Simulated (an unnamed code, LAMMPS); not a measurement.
## Glassy 57SiO2-36ZnO-7P2O5 (mol %) (128 atoms): a reference run and its variants

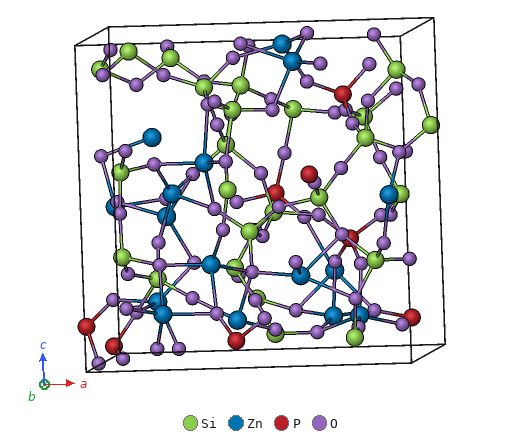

The cell (silicon green, zinc blue, phosphorus red, oxygen purple). Some periodic images of atoms are drawn too.

Density of this cell: 2.98 g/cm³. The cell holds 128 atoms: 25 Si, 16 Zn, 6 P and 81 O. Its edges and angles: a = 12.158 Å, b = 12.158 Å, c = 12.158 Å, α = 90.0°, β = 90.0°, γ = 90.0°. 128 atoms (25 Si, 16 Zn, 6 P, 81 O) placed at random at 2.93 g/cm³, melted at 4000 K for 10 ps at fixed volume with the Morse and Coulomb pair potential with partial charges (Pedone, Malavasi, Menziani, Cormack and Segre, J. Phys. Chem. B 110, 11780 (2006)). Quenched from 4000 K to 300 K at 25 K/ps and fixed volume, held 10 ps at zero pressure.

Geometry: as built.

Reference run: Kohn-Sham DFT, PBE, PAW (set soft_2), plane waves (unnamed code), cutoff 420 eV, Γ point, gaussian smearing of 0.05 eV.

```
r.m.s. force component                           : 1.407 eV/Å
pressure                                         : 4.626 GPa
gap (highest filled to lowest empty level) : 1.056 eV
SCF cycles                                       : 11
time                                             : 53 s on 4 threads of Arm Neoverse V2, shared host
```

Q: Estimate how much each variant changes the results, and its time and memory.
- functional HSE06
- functional r2SCAN (500 eV)
- functional LDA
- functional PBEsol
- scf.initial_density.chi_scale = 0.1 and scf.n_extra_bands = 16

Each row is set against the plane-wave reference (Kohn-Sham DFT, PBE, PAW (set soft_2), plane waves; r.m.s. force component 1.41 eV/Å). Energies are set beside the reference only for runs with its functional, potentials and electron count. Times are for 4 threads of Arm Neoverse V2, shared host. The reference's time includes grids, which some other runs skip.

```csv
run,"Δ force, r.m.s. (meV/Å)",share of r.m.s. force (%),Δ energy (meV/atom),Δ pressure (GPa),Δ gap (eV),cycles,time,host memory (GiB)
reference,-,-,-,-,-,11,53 s,2.8
functional HSE06,212,15.0,-,-4.58,1.67,21,14 min,6.0
functional r2SCAN (500 eV),144,10.2,-,-4.88,0.483,12,1.8 min,5.2
functional LDA,178,12.6,-,-7.42,-0.102,12,53 s,2.6
functional PBEsol,75.2,5.34,-,-3.18,-0.0471,12,52 s,2.8
scf.initial_density.chi_scale = 0.1 and scf.n_extra_bands = 16,0.013,9.0e-4,0,0,-1.0e-4,17,58 s,2.6
```

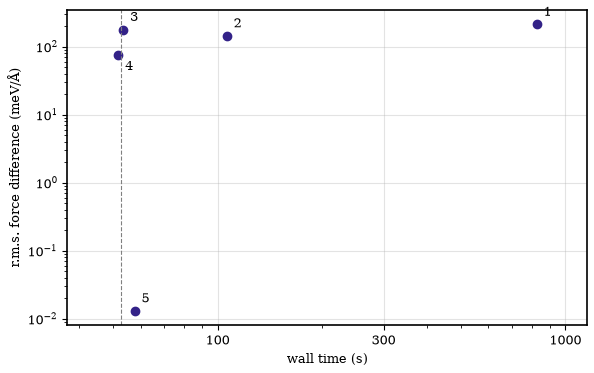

Force difference from the reference against wall time; the dashed line marks the reference's time. Points: 1 functional HSE06; 2 functional r2SCAN (500 eV); 3 functional LDA; 4 functional PBEsol; 5 scf.initial_density.chi_scale = 0.1 and scf.n_extra_bands = 16.

Among the changes of functional, dispersion, potentials or spin set against this reference, functional HSE06 moves the forces most, by 212 meV/Å r.m.s. (15 %). The setting scf.initial_density.chi_scale = 0.1 and scf.n_extra_bands = 16 changes forces by 0.013 meV/Å r.m.s. The gap changes by +1.67 eV with HSE06. 

[Logs are printed without paths, hosts, clocks, repeated set-up lines and the standing remarks that a program may print on its own settings, such as how far it seeks lower states.]

[Hosts, paths, dates, database ids (printed as entryN), source tags and the programs' standing remarks are cut or masked in the printed files.]
